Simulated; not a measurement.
# Relaxation around a Y vacancy in YF₃

A Y vacancy in YF₃, a crystal with space group Pnma: charge state −1, in a supercell of 63 atoms whose total spin moment was set to 2 μB. The atoms were relaxed with PBEsol.

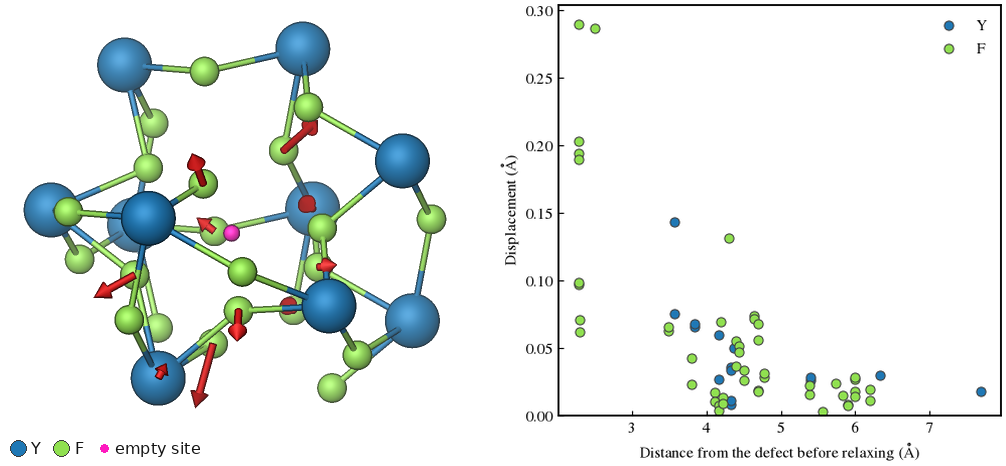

Left: the surroundings of the defect before relaxing, with arrows 5 times as long as the displacements. Right: how far each atom moves.

The nearest neighbours of the empty site are nine F. Their distance from it grows from 2.31 to 2.46 Å on average. The largest displacement is 0.29 Å; beyond 4.4 Å, half the shortest distance between a defect and its periodic image, no atom moves by more than 0.08 Å.

Measured cost: 4.3 min on 8 threads of Arm Neoverse V1, shared host (relaxation of atoms, PBEsol, spin-polarised, Y5F16, 63 atoms, charge -1, k-mesh 1×1×1, cutoff 420 eV).
